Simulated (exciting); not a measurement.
# The O K edge of Mg₃ZnO₄ from the Bethe–Salpeter equation

Mg₃ZnO₄, trigonal, space group R3̄m (No. 166), with a = 3.026 Å and c = 29.568 Å. The absorbing O atom has six Mg at 2.14 Å as nearest neighbours. The O K edge comes from the Bethe–Salpeter equation on LDA bands in exciting, an all-electron program, with 28 empty bands on 3 × 3 × 3 k-points and a Lorentzian half width of 0.45 eV. The curves differ in how much of the interaction between the excited electron and the core hole they keep.

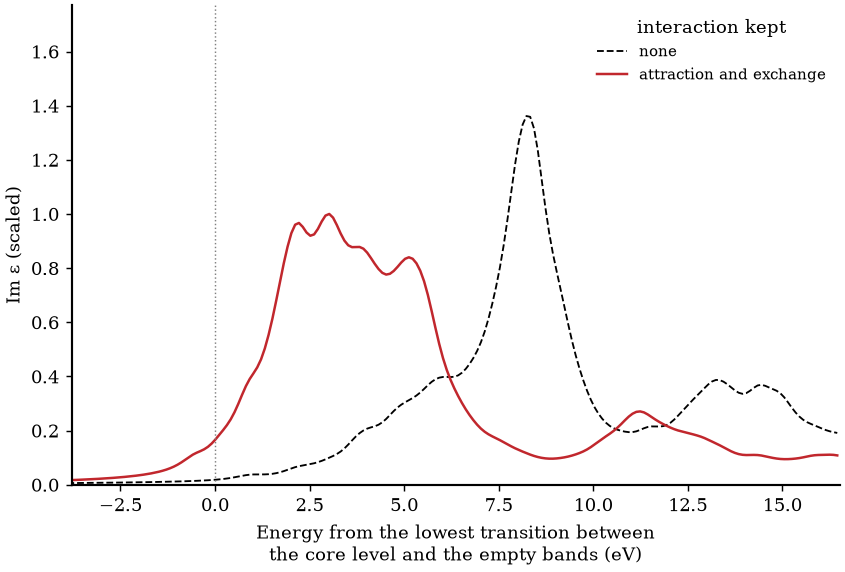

In the range drawn the curve without any interaction is highest at 8.3 eV, the one with the full interaction at 2.2 and 3.0 eV. Of the absorption drawn, the part below 3 eV rises from 3 to 33 %: the attraction between the electron and the hole moves weight down. The first bright line lies 0.6 eV below the plot's zero: there the electron is bound to the core hole, though the broadening merges the line with its neighbours. On 27 k-points such energies aren't converged. Leaving out the exchange part of the interaction changes the curve by at most 8 % of its height. Fine structure above the first lines is partly a ripple of the mesh. Absolute edge energies aren't given, since Kohn–Sham levels miss them by far. The crystal has two inequivalent O sites; this is one of them. The structure is taken as given: this run doesn't tell whether it is the form that the compound takes at room conditions.

Values given without a source come from calculations.

Wall times of the underlying runs (exciting, LDA, LAPW, Mg3ZnO4, 8 atoms, k-mesh 3×3×3), on shared hosts:

| run | empty bands | hardware | wall time |
| --- | --- | --- | --- |
| SCF | – | 4 MPI ranks of Intel Xeon at 2.70GHz | 2.6 min |
| core-level BSE, from stored matrix elements | 28 | 4 MPI ranks of Intel Xeon at 2.70GHz | 16 min |
| independent-particle core spectrum, from stored matrix elements | 28 | 4 threads of Intel Xeon at 2.70GHz | 4.5 s |
| core-level BSE without exchange, from stored matrix elements | 28 | 4 threads of Intel Xeon at 2.70GHz | 7.5 s |

Each time is that of one step. Some steps read the files of earlier runs, which need not all be listed here.
